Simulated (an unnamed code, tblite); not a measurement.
# GeI2H2 (GeH₂I₂): charged states by level of theory

Aim: the energy of removing and adding an electron for GeI2H2 (GeH₂I₂), by energy differences, and how well orbital energies stand in for it.

Program: unnamed code, Gaussian basis. Level of theory: as each input shows. These are calculated values, not measurements.

Levels to be run: charge +1 doublet, at the geometry of the singlet (PBE0-D4/def2-TZVP, PBE-D4/def2-TZVP, r2SCAN-D4/def2-TZVP, LC-ωPBE(0.10)/def2-TZVP, LC-ωPBE(0.15)/def2-TZVP, LC-ωPBE(0.20)/def2-TZVP, LC-ωPBE(0.30)/def2-TZVP); charge -1 doublet, at the geometry of the singlet (PBE0-D4/def2-TZVPD, PBE-D4/def2-TZVPD, r2SCAN-D4/def2-TZVPD, LC-ωPBE(0.10)/def2-TZVP, LC-ωPBE(0.15)/def2-TZVP, LC-ωPBE(0.20)/def2-TZVP, LC-ωPBE(0.30)/def2-TZVP); the starting singlet's energies come from earlier runs.

5 further runs of the same task are left out: 5 set aside as unsound or not needed.

**1. The structure**

The singlet was relaxed beforehand with PBE0-D4/def2-SVP.

5 atoms, charge 0, spin multiplicity 1.

Atoms are counted from 1 here; the program's logs count them from 0.

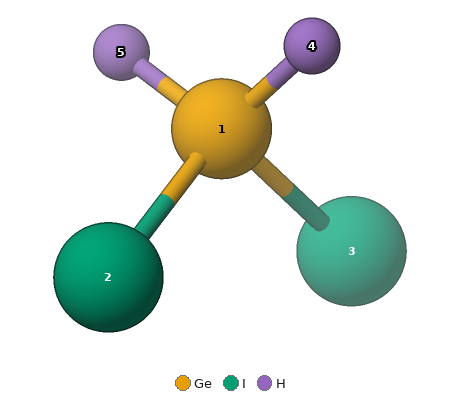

The structure; germanium amber, iodine teal, hydrogen purple; atoms are numbered from 1 in the order of the file.

Coordinates:

```
Ge   -0.1936    0.0008   -0.1352
I    -0.2064   -0.0232    2.3755
I     2.1618    0.0152   -1.0042
H    -0.8841    1.2867   -0.6057
H    -0.8776   -1.2794   -0.6303
```

I takes a core potential in the def2 sets. No spin-orbit coupling is included.

**2. Charge +1 doublet at the fixed geometry, first pass, PBE0-D4/def2-SVP**

Input file in.yaml:

```yaml
crystal:
  periodic: [false, false, false]
  atoms:
    - {symbol: Ge, position_ang: [-0.193635, 0.000750, -0.135220]}
    - {symbol: I, position_ang: [-0.206354, -0.023215, 2.375459]}
    - {symbol: I, position_ang: [2.161765, 0.015202, -1.004232]}
    - {symbol: H, position_ang: [-0.884143, 1.286650, -0.605720]}
    - {symbol: H, position_ang: [-0.877632, -1.279397, -0.630285]}
basis:
  gaussian: {orbitals: def2-SVP}
total_charge: 1
magnetization: {spin_polarized: true, initial_magnetization: 1}
hamiltonian: {xc: pbe0, dispersion: d4}
output: {orbitals: {seedname: orbitals}}
```

Launch:

```bash
dft run in.yaml --threads 4 --pin off --events-out ev --progress --plain --max-ram 3916MiB
```

What it wrote:

```text
Functional definition: PBE0
  name "PBE0"
  cite "Adamo & Barone, J. Chem. Phys. 110, 6158 (1999) doi:10.1063/1.478522"
  cite "Perdew, Burke & Ernzerhof, Phys. Rev. Lett. 77, 3865 (1996) doi:10.1103/PhysRevLett.77.3865"
  parent pbe
  parameter a = 0.25
  parameter kappa = 0.804
  parameter beta = 0.06672455060314922
  exchange = (1 - a)*pbe_x(kappa = kappa, mu = beta*pi^2/3) + a*exact_x
  correlation = pbe_c(beta = beta)
1084 factors; integrals over basis functions are off by at most 1.2e-3 eV
mean field evaluation 1: about -72730.9581 eV, gradient 9.2e0 eV
mean field evaluation 2: about -72731.2022 eV, gradient 6.4e0 eV
mean field evaluation 4: about -72731.3833 eV, gradient 6.3e-1 eV
mean field evaluation 8: about -72731.4116 eV, gradient 3.5e-2 eV
mean field evaluation 16: about -72731.4116 eV, gradient 1.4e-4 eV
mean field evaluation 32: about -72731.4116 eV, gradient 1.3e-5 eV
mean field evaluation 64: about -72731.3497 eV, gradient 2.6e0 eV
mean field -72731.41158689 eV, -2672.8300766968 hartree, gradient 5.9e-6 eV, S^2 0.757948; 9 other end points of the search recorded, 0 dependent functions left out
reference -72731.41160949 eV, -2672.8300775274 hartree; 42, 41 occupied and 52, 53 virtual orbitals, 1084 factors
Total energy: -72731.54451050 eV, -2672.8349615494 hartree
```

Wall time 18 s (4 threads of Intel Xeon at 2.50GHz, shared host).

Report: HOMO -12.95 eV, LUMO -11.47 eV (over both spins); ⟨S²⟩ 0.758 (pure: 0.75); the next solution that the search met lies 0.098 eV higher.

**3. Charge +1 doublet at the fixed geometry, PBE0-D4/def2-TZVP**

start.molden holds the orbitals of an earlier run on this state, given as this run's starting guess.

Edit in.yaml of step 2 so:

```diff
@@ -9,3 +9,3 @@
 basis:
-  gaussian: {orbitals: def2-SVP}
+  gaussian: {orbitals: def2-TZVP, initial_orbitals: start.molden}
 total_charge: 1
@@ -13,2 +13,3 @@
 hamiltonian: {xc: pbe0, dispersion: d4}
+scf: {omitted_lower_state_checks: [starts]}
 output: {orbitals: {seedname: orbitals}}
```

The command is unchanged.

What it wrote, cut to the lines that bear on the results:

```text
Functional definition: PBE0
  name "PBE0"
  cite "Adamo & Barone, J. Chem. Phys. 110, 6158 (1999) doi:10.1063/1.478522"
  cite "Perdew, Burke & Ernzerhof, Phys. Rev. Lett. 77, 3865 (1996) doi:10.1103/PhysRevLett.77.3865"
  parent pbe
[...]
1383 factors; integrals over basis functions are off by at most 9.7e-4 eV
[...]
mean field -72739.11983277 eV, -2673.1133495080 hartree, gradient 3.2e-6 eV, S^2 0.760103; 0 other end points of the search recorded, 0 dependent functions left out
reference -72739.11986108 eV, -2673.1133505485 hartree; 42, 41 occupied and 118, 119 virtual orbitals, 1383 factors
Total energy: -72739.25276209 eV, -2673.1182345704 hartree
Checks for a lower state left out: starts
```

Wall time 12 s (4 threads of Intel Xeon at 2.50GHz, shared host); peak memory 0.68 GiB.

Report: HOMO -12.87 eV, LUMO -11.36 eV (over both spins); ⟨S²⟩ 0.760 (pure: 0.75).

**4. Charge +1 doublet at the fixed geometry, PBE-D4/def2-TZVP**

Edit in.yaml of step 3 so:

```diff
@@ -12,3 +12,3 @@
 magnetization: {spin_polarized: true, initial_magnetization: 1}
-hamiltonian: {xc: pbe0, dispersion: d4}
+hamiltonian: {xc: pbe, dispersion: d4}
 scf: {omitted_lower_state_checks: [starts]}
```

Launched as before.

What it wrote:

```text
Functional definition: PBE
  name "PBE"
  cite "Perdew, Burke & Ernzerhof, Phys. Rev. Lett. 77, 3865 (1996) doi:10.1103/PhysRevLett.77.3865"
  parent pbe
  parameter kappa = 0.804
  parameter beta = 0.06672455060314922
  exchange = pbe_x(kappa = kappa, mu = beta*pi^2/3)
  correlation = pbe_c(beta = beta)
these checks for a lower state are left out or cut short: starts
1180 factors; their error is unknown
mean field evaluation 1: about -72736.3821 eV, gradient 7.0e0 eV
mean field evaluation 2: about -72736.4860 eV, gradient 1.6e-1 eV
mean field evaluation 4: about -72736.4571 eV, gradient 1.8e-3 eV
mean field evaluation 8: about -72736.4646 eV, gradient 7.9e-2 eV
mean field evaluation 16: about -72736.4665 eV, gradient 1.7e-5 eV
mean field -72736.46654177 eV, -2673.0158428624 hartree, gradient 5.5e-6 eV, S^2 0.752350; 0 other end points of the search recorded, 0 dependent functions left out
reference -72736.46657939 eV, -2673.0158442449 hartree; 42, 41 occupied and 118, 119 virtual orbitals, 1180 factors
Total energy: -72736.61957153 eV, -2673.0214666020 hartree
Checks for a lower state left out: starts
```

Run time: 13 s. Hardware: 4 threads of Intel Xeon at 2.50GHz, shared host.

Report: HOMO -11.81 eV, LUMO -11.80 eV (over both spins); ⟨S²⟩ 0.752 (pure: 0.75).

**5. Charge +1 doublet at the fixed geometry, r2SCAN-D4/def2-TZVP**

Edit in.yaml of step 4 so:

```diff
@@ -12,3 +12,3 @@
 magnetization: {spin_polarized: true, initial_magnetization: 1}
-hamiltonian: {xc: pbe, dispersion: d4}
+hamiltonian: {xc: r2scan, dispersion: d4}
 scf: {omitted_lower_state_checks: [starts]}
```

The command is unchanged.

What it wrote, cut to the lines that bear on the results:

```text
Functional definition: r2SCAN
  name "r2SCAN"
  cite "Furness, Kaplan, Ning, Perdew & Sun, J. Phys. Chem. Lett. 11, 8208 (2020) doi:10.1021/acs.jpclett.0c02405"
  cite "Furness, Kaplan, Ning, Perdew & Sun, J. Phys. Chem. Lett. 11, 9248 (2020) doi:10.1021/acs.jpclett.0c03077"
  parent r2scan
[...]
1180 factors; their error is unknown
[...]
mean field -72751.70121066 eV, -2673.5757066176 hartree, gradient 3.2e-6 eV, S^2 0.757623; 0 other end points of the search recorded, 0 dependent functions left out
reference -72751.70122531 eV, -2673.5757071559 hartree; 42, 41 occupied and 118, 119 virtual orbitals, 1180 factors
Total energy: -72751.73225648 eV, -2673.5768475304 hartree
Checks for a lower state left out: starts
```

Run time: 30 s. Hardware: 4 threads of Intel Xeon at 2.50GHz, shared host.

From the report: HOMO -12.14 eV, LUMO -11.91 eV (over both spins); ⟨S²⟩ 0.758 (pure: 0.75).

**6. Charge +1 doublet at the fixed geometry, LC-ωPBE(0.10)/def2-TZVP**

Edit in.yaml of step 5 so:

```diff
@@ -12,3 +12,3 @@
 magnetization: {spin_polarized: true, initial_magnetization: 1}
-hamiltonian: {xc: r2scan, dispersion: d4}
+hamiltonian: {xc: {name: LC-wPBE, parameters: {omega: 0.1/bohr}}}
 scf: {omitted_lower_state_checks: [starts]}
```

Same command.

What it wrote, cut to the lines that bear on the results:

```text
Functional definition: LC-wPBE
  name "LC-wPBE"
  cite "Vydrov & Scuseria, J. Chem. Phys. 125, 234109 (2006) doi:10.1063/1.2409292"
  cite "Heyd & Scuseria, J. Chem. Phys. 120, 7274 (2004) doi:10.1063/1.1668634"
  cite "Ernzerhof & Perdew, J. Chem. Phys. 109, 3313 (1998) doi:10.1063/1.476928"
  cite "Perdew, Burke & Ernzerhof, Phys. Rev. Lett. 77, 3865 (1996) doi:10.1103/PhysRevLett.77.3865"
  parent pbe
[...]
  with omega = 0.1/bohr from the input
[...]
1180 factors; their error is unknown
69 factors; integrals over basis functions are off by at most 9.9e-7 eV
[...]
mean field -72736.58803854 eV, -2673.0203077860 hartree, gradient 3.5e-6 eV, S^2 0.753623; 1 other end points of the search recorded, 0 dependent functions left out
reference -72736.58803864 eV, -2673.0203077900 hartree; 42, 41 occupied and 118, 119 virtual orbitals, 1180 factors
Total energy: -72736.58803864 eV, -2673.0203077900 hartree
Checks for a lower state left out: starts
```

It took 29 s on 4 threads of Intel Xeon at 2.50GHz, shared host.

Report: HOMO -13.26 eV, LUMO -10.56 eV (over both spins); ⟨S²⟩ 0.754 (pure: 0.75); the next solution that the search met lies 0.002 eV higher.

**7. Charge +1 doublet at the fixed geometry, LC-ωPBE(0.15)/def2-TZVP**

Edit in.yaml of step 6 so:

```diff
@@ -12,3 +12,3 @@
 magnetization: {spin_polarized: true, initial_magnetization: 1}
-hamiltonian: {xc: {name: LC-wPBE, parameters: {omega: 0.1/bohr}}}
+hamiltonian: {xc: {name: LC-wPBE, parameters: {omega: 0.15/bohr}}}
 scf: {omitted_lower_state_checks: [starts]}
```

The command is unchanged.

What it wrote, cut to the lines that bear on the results:

```text
Functional definition: LC-wPBE
  name "LC-wPBE"
  cite "Vydrov & Scuseria, J. Chem. Phys. 125, 234109 (2006) doi:10.1063/1.2409292"
  cite "Heyd & Scuseria, J. Chem. Phys. 120, 7274 (2004) doi:10.1063/1.1668634"
  cite "Ernzerhof & Perdew, J. Chem. Phys. 109, 3313 (1998) doi:10.1063/1.476928"
  cite "Perdew, Burke & Ernzerhof, Phys. Rev. Lett. 77, 3865 (1996) doi:10.1103/PhysRevLett.77.3865"
  parent pbe
[...]
  with omega = 0.15/bohr from the input
[...]
1180 factors; their error is unknown
108 factors; integrals over basis functions are off by at most 1.9e-6 eV
[...]
mean field -72736.88240152 eV, -2673.0311254262 hartree, gradient 7.1e-6 eV, S^2 0.757289; 0 other end points of the search recorded, 0 dependent functions left out
reference -72736.88240156 eV, -2673.0311254278 hartree; 42, 41 occupied and 118, 119 virtual orbitals, 1180 factors
Total energy: -72736.88240156 eV, -2673.0311254278 hartree
Checks for a lower state left out: starts
```

Run time: 9.5 s. Hardware: 4 threads of Intel Xeon at 2.50GHz, shared host.

HOMO -13.86 eV, LUMO -10.25 eV (over both spins); ⟨S²⟩ 0.757 (pure: 0.75).

**8. Charge +1 doublet at the fixed geometry, LC-ωPBE(0.20)/def2-TZVP**

Edit in.yaml of step 7 so:

```diff
@@ -12,3 +12,3 @@
 magnetization: {spin_polarized: true, initial_magnetization: 1}
-hamiltonian: {xc: {name: LC-wPBE, parameters: {omega: 0.15/bohr}}}
+hamiltonian: {xc: {name: LC-wPBE, parameters: {omega: 0.2/bohr}}}
 scf: {omitted_lower_state_checks: [starts]}
```

The command is unchanged.

What it wrote, cut to the lines that bear on the results:

```text
Functional definition: LC-wPBE
  name "LC-wPBE"
  cite "Vydrov & Scuseria, J. Chem. Phys. 125, 234109 (2006) doi:10.1063/1.2409292"
  cite "Heyd & Scuseria, J. Chem. Phys. 120, 7274 (2004) doi:10.1063/1.1668634"
  cite "Ernzerhof & Perdew, J. Chem. Phys. 109, 3313 (1998) doi:10.1063/1.476928"
  cite "Perdew, Burke & Ernzerhof, Phys. Rev. Lett. 77, 3865 (1996) doi:10.1103/PhysRevLett.77.3865"
  parent pbe
[...]
  with omega = 0.2/bohr from the input
[...]
1180 factors; their error is unknown
153 factors; integrals over basis functions are off by at most 1.2e-5 eV
[...]
mean field -72737.27063123 eV, -2673.0453926049 hartree, gradient 7.5e-6 eV, S^2 0.762347; 0 other end points of the search recorded, 0 dependent functions left out
reference -72737.27063125 eV, -2673.0453926058 hartree; 42, 41 occupied and 118, 119 virtual orbitals, 1180 factors
Total energy: -72737.27063125 eV, -2673.0453926058 hartree
Checks for a lower state left out: starts
```

Wall time 11 s (4 threads of Intel Xeon at 2.50GHz, shared host).

HOMO -14.12 eV, LUMO -10.05 eV (over both spins); ⟨S²⟩ 0.762 (pure: 0.75).

**9. Charge +1 doublet at the fixed geometry, LC-ωPBE(0.30)/def2-TZVP**

Edit in.yaml of step 8 so:

```diff
@@ -12,3 +12,3 @@
 magnetization: {spin_polarized: true, initial_magnetization: 1}
-hamiltonian: {xc: {name: LC-wPBE, parameters: {omega: 0.2/bohr}}}
+hamiltonian: {xc: {name: LC-wPBE, parameters: {omega: 0.3/bohr}}}
 scf: {omitted_lower_state_checks: [starts]}
```

Launched as before.

What it wrote, cut to the lines that bear on the results:

```text
Functional definition: LC-wPBE
  name "LC-wPBE"
  cite "Vydrov & Scuseria, J. Chem. Phys. 125, 234109 (2006) doi:10.1063/1.2409292"
  cite "Heyd & Scuseria, J. Chem. Phys. 120, 7274 (2004) doi:10.1063/1.1668634"
  cite "Ernzerhof & Perdew, J. Chem. Phys. 109, 3313 (1998) doi:10.1063/1.476928"
  cite "Perdew, Burke & Ernzerhof, Phys. Rev. Lett. 77, 3865 (1996) doi:10.1103/PhysRevLett.77.3865"
  parent pbe
[...]
  with omega = 0.3/bohr from the input
[...]
1180 factors; their error is unknown
247 factors; integrals over basis functions are off by at most 7.3e-5 eV
[...]
mean field -72738.31074277 eV, -2673.0836159991 hartree, gradient 4.8e-6 eV, S^2 0.775239; 0 other end points of the search recorded, 0 dependent functions left out
reference -72738.31074278 eV, -2673.0836159995 hartree; 42, 41 occupied and 118, 119 virtual orbitals, 1180 factors
Total energy: -72738.31074278 eV, -2673.0836159995 hartree
Checks for a lower state left out: starts
```

It took 12 s on 4 threads of Intel Xeon at 2.50GHz, shared host.

HOMO -14.48 eV, LUMO -9.81 eV (over both spins); ⟨S²⟩ 0.775 (pure: 0.75).

**10. Vertical ionisation energy**

Charged state less starting state, singlet to doublet; the starting state's energies are those of its earlier runs.

| level | vertical ionisation energy (eV) | time |
| --- | --- | --- |
| PBE-D4/def2-TZVP | +9.21 | 15 s |
| r2SCAN-D4/def2-TZVP | +9.41 | 33 s |
| PBE0-D4/def2-TZVP | +9.53 | 15 s |

Times add the two runs; a level without a time comes out of a correlated run.

Beside −ε(HOMO) of the starting state:

| level | −ε(HOMO) (eV) | by difference (eV) | mismatch (eV) |
| --- | --- | --- | --- |
| PBE-D4/def2-TZVP | 6.57 | 9.21 | -2.64 |
| r2SCAN-D4/def2-TZVP | 6.87 | 9.41 | -2.54 |
| PBE0-D4/def2-TZVP | 7.68 | 9.53 | -1.85 |

Tuning ω of LC-ωPBE, so that −ε(HOMO) meets the ionisation energy:

| ω (1/bohr) | −ε(HOMO) (eV) | by difference (eV) |
| --- | --- | --- |
| 0.1 | 7.98 | 9.27 |
| 0.15 | 8.55 | 9.40 |
| 0.2 | 9.02 | 9.53 |
| 0.3 | 9.73 | 9.78 |

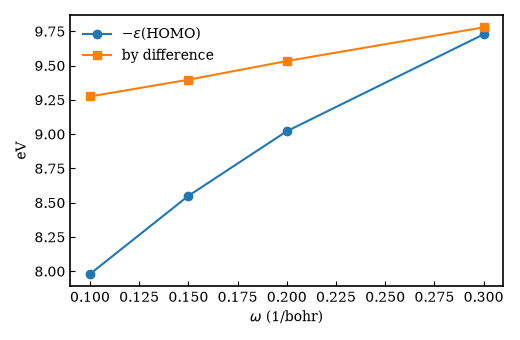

Both estimates against ω; the tuned value is where they cross.

**11. Charge -1 doublet at the fixed geometry, first pass, PBE0-D4/def2-SVP**

Edit in.yaml of step 9 so:

```diff
@@ -9,7 +9,6 @@
 basis:
-  gaussian: {orbitals: def2-TZVP, initial_orbitals: start.molden}
-total_charge: 1
+  gaussian: {orbitals: def2-SVP}
+total_charge: -1
 magnetization: {spin_polarized: true, initial_magnetization: 1}
-hamiltonian: {xc: {name: LC-wPBE, parameters: {omega: 0.3/bohr}}}
-scf: {omitted_lower_state_checks: [starts]}
+hamiltonian: {xc: pbe0, dispersion: d4}
 output: {orbitals: {seedname: orbitals}}
```

Same command.

What it wrote:

```text
Functional definition: PBE0
  name "PBE0"
  cite "Adamo & Barone, J. Chem. Phys. 110, 6158 (1999) doi:10.1063/1.478522"
  cite "Perdew, Burke & Ernzerhof, Phys. Rev. Lett. 77, 3865 (1996) doi:10.1103/PhysRevLett.77.3865"
  parent pbe
  parameter a = 0.25
  parameter kappa = 0.804
  parameter beta = 0.06672455060314922
  exchange = (1 - a)*pbe_x(kappa = kappa, mu = beta*pi^2/3) + a*exact_x
  correlation = pbe_c(beta = beta)
1084 factors; integrals over basis functions are off by at most 1.2e-3 eV
mean field evaluation 1: about -72740.3989 eV, gradient 1.3e1 eV
mean field evaluation 2: about -72740.3647 eV, gradient 1.4e1 eV
mean field evaluation 4: about -72741.0090 eV, gradient 4.2e-1 eV
mean field evaluation 8: about -72741.0385 eV, gradient 3.9e-2 eV
mean field evaluation 16: about -72741.0385 eV, gradient 2.8e-5 eV
mean field -72741.03853074 eV, -2673.1838603579 hartree, gradient 2.9e-5 eV, S^2 0.752439; 2 other end points of the search recorded, 0 dependent functions left out
reference -72741.03855575 eV, -2673.1838612769 hartree; 43, 42 occupied and 51, 52 virtual orbitals, 1084 factors
Total energy: -72741.19629722 eV, -2673.1896581690 hartree
```

It took 4.5 s on 4 threads of Intel Xeon at 2.50GHz, shared host.

HOMO 1.69 eV, LUMO 3.86 eV (over both spins); ⟨S²⟩ 0.752 (pure: 0.75). Doubts: highest occupied level lies above zero.

**12. Charge -1 doublet at the fixed geometry, PBE0-D4/def2-TZVPD**

Edit in.yaml of step 11 so:

```diff
@@ -9,3 +9,3 @@
 basis:
-  gaussian: {orbitals: def2-SVP}
+  gaussian: {orbitals: def2-TZVPD, initial_orbitals: start.molden}
 total_charge: -1
@@ -13,2 +13,3 @@
 hamiltonian: {xc: pbe0, dispersion: d4}
+scf: {omitted_lower_state_checks: [starts]}
 output: {orbitals: {seedname: orbitals}}
```

Same command.

What it wrote:

```text
Functional definition: PBE0
  name "PBE0"
  cite "Adamo & Barone, J. Chem. Phys. 110, 6158 (1999) doi:10.1063/1.478522"
  cite "Perdew, Burke & Ernzerhof, Phys. Rev. Lett. 77, 3865 (1996) doi:10.1103/PhysRevLett.77.3865"
  parent pbe
  parameter a = 0.25
  parameter kappa = 0.804
  parameter beta = 0.06672455060314922
  exchange = (1 - a)*pbe_x(kappa = kappa, mu = beta*pi^2/3) + a*exact_x
  correlation = pbe_c(beta = beta)
these checks for a lower state are left out or cut short: starts
1446 factors; their error is unknown
mean field evaluation 1: about -72747.3141 eV, gradient 7.4e1 eV
mean field evaluation 2: about -72748.2096 eV, gradient 2.6e0 eV
mean field evaluation 4: about -72748.4788 eV, gradient 1.9e-2 eV
mean field evaluation 8: about -72749.1678 eV, gradient 2.6e-5 eV
mean field -72749.16780321 eV, -2673.4826056108 hartree, gradient 2.7e-5 eV, S^2 0.752850; 0 other end points of the search recorded, 0 dependent functions left out
reference -72749.16784572 eV, -2673.4826071731 hartree; 43, 42 occupied and 147, 148 virtual orbitals, 1446 factors
Total energy: -72749.32558719 eV, -2673.4884040652 hartree
Checks for a lower state left out: starts
```

Wall time 11 s (4 threads of Intel Xeon at 2.50GHz, shared host); peak memory 0.83 GiB.

Report: HOMO 0.90 eV, LUMO 2.54 eV (over both spins); ⟨S²⟩ 0.753 (pure: 0.75). Doubts: highest occupied level lies above zero.

**13. Charge -1 doublet at the fixed geometry, PBE-D4/def2-TZVPD**

Edit in.yaml of step 12 so:

```diff
@@ -12,3 +12,3 @@
 magnetization: {spin_polarized: true, initial_magnetization: 1}
-hamiltonian: {xc: pbe0, dispersion: d4}
+hamiltonian: {xc: pbe, dispersion: d4}
 scf: {omitted_lower_state_checks: [starts]}
```

Launched as before.

What it wrote:

```text
Functional definition: PBE
  name "PBE"
  cite "Perdew, Burke & Ernzerhof, Phys. Rev. Lett. 77, 3865 (1996) doi:10.1103/PhysRevLett.77.3865"
  parent pbe
  parameter kappa = 0.804
  parameter beta = 0.06672455060314922
  exchange = pbe_x(kappa = kappa, mu = beta*pi^2/3)
  correlation = pbe_c(beta = beta)
these checks for a lower state are left out or cut short: starts
1303 factors; their error is unknown
mean field evaluation 1: about -72746.2283 eV, gradient 6.9e0 eV
mean field evaluation 2: about -72746.3279 eV, gradient 1.4e-1 eV
mean field evaluation 4: about -72746.3026 eV, gradient 4.0e-3 eV
mean field -72746.30263146 eV, -2673.3773124914 hartree, gradient 2.1e-5 eV, S^2 0.751101; 0 other end points of the search recorded, 0 dependent functions left out
reference -72746.30268447 eV, -2673.3773144394 hartree; 43, 42 occupied and 147, 148 virtual orbitals, 1303 factors
Total energy: -72746.48402408 eV, -2673.3839785472 hartree
Checks for a lower state left out: starts
```

Wall time 5.5 s (4 threads of Intel Xeon at 2.50GHz, shared host).

From the report: HOMO 1.33 eV, LUMO 1.78 eV (over both spins); ⟨S²⟩ 0.751 (pure: 0.75). Doubts: highest occupied level lies above zero.

**14. Charge -1 doublet at the fixed geometry, r2SCAN-D4/def2-TZVPD**

Edit in.yaml of step 13 so:

```diff
@@ -12,3 +12,3 @@
 magnetization: {spin_polarized: true, initial_magnetization: 1}
-hamiltonian: {xc: pbe, dispersion: d4}
+hamiltonian: {xc: r2scan, dispersion: d4}
 scf: {omitted_lower_state_checks: [starts]}
```

The command is unchanged.

What it wrote:

```text
Functional definition: r2SCAN
  name "r2SCAN"
  cite "Furness, Kaplan, Ning, Perdew & Sun, J. Phys. Chem. Lett. 11, 8208 (2020) doi:10.1021/acs.jpclett.0c02405"
  cite "Furness, Kaplan, Ning, Perdew & Sun, J. Phys. Chem. Lett. 11, 9248 (2020) doi:10.1021/acs.jpclett.0c03077"
  parent r2scan
  parameter k0 = 0.174
  parameter k1 = 0.065
  parameter a1 = 4.9479
  exchange = r2scan_x(k0 = k0, k1 = k1, a1 = a1)
  correlation = r2scan_c
these checks for a lower state are left out or cut short: starts
1303 factors; their error is unknown
mean field evaluation 1: about -72761.6601 eV, gradient 5.5e0 eV
mean field evaluation 2: about -72761.7062 eV, gradient 6.8e-2 eV
mean field evaluation 4: about -72761.6876 eV, gradient 5.1e-4 eV
mean field evaluation 8: about -72761.6876 eV, gradient 1.7e-5 eV
mean field -72761.68759160 eV, -2673.9426993479 hartree, gradient 2.1e-5 eV, S^2 0.754444; 0 other end points of the search recorded, 0 dependent functions left out
reference -72761.68765237 eV, -2673.9427015813 hartree; 43, 42 occupied and 147, 148 virtual orbitals, 1303 factors
Total energy: -72761.72507295 eV, -2673.9440767621 hartree
Checks for a lower state left out: starts
```

Run time: 14 s. Hardware: 4 threads of Intel Xeon at 2.50GHz, shared host.

From the report: HOMO 1.31 eV, LUMO 2.24 eV (over both spins); ⟨S²⟩ 0.754 (pure: 0.75). Doubts: highest occupied level lies above zero.

(Continued in part 2 of 2.)
